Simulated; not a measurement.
# Magnetic order in a calculation of GdAg

GdAg in the cubic space group Pm3̄m. Collinear spins, PBEsol+U. Red arrows stand for moments up, blue ones for moments down; the arrows' direction in space is only a way to draw them. Other atoms are drawn small. Thin lines mark a cell that repeats in the calculation.

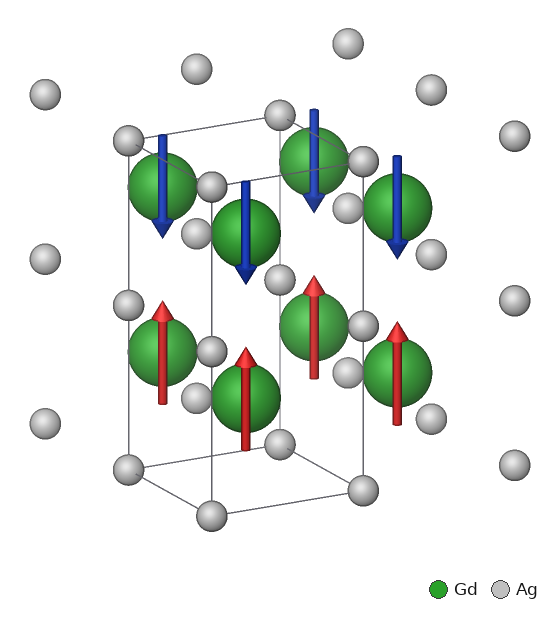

The Gd atoms carry 7.19 μB each, as the program attributes them to the atoms. Counted once each, as many moments point up as down, so the order is antiferromagnetic; the picture shows some atoms more than once. Seen from any one Gd atom, of the 6 Gd at 3.65 Å, 4 are parallel and 2 antiparallel; of the 12 Gd at 5.17 Å, 4 are parallel and 8 antiparallel; all eight Gd at 6.33 Å are antiparallel. Whether this order is the lowest in energy takes runs of other orders to tell.

Run time: 15 s on 4 threads of Arm Neoverse V1, shared host (SCF, PBEsol+U, spin-polarised, GdAg, 4 atoms, k-mesh 12×12×6, cutoff 420 eV).
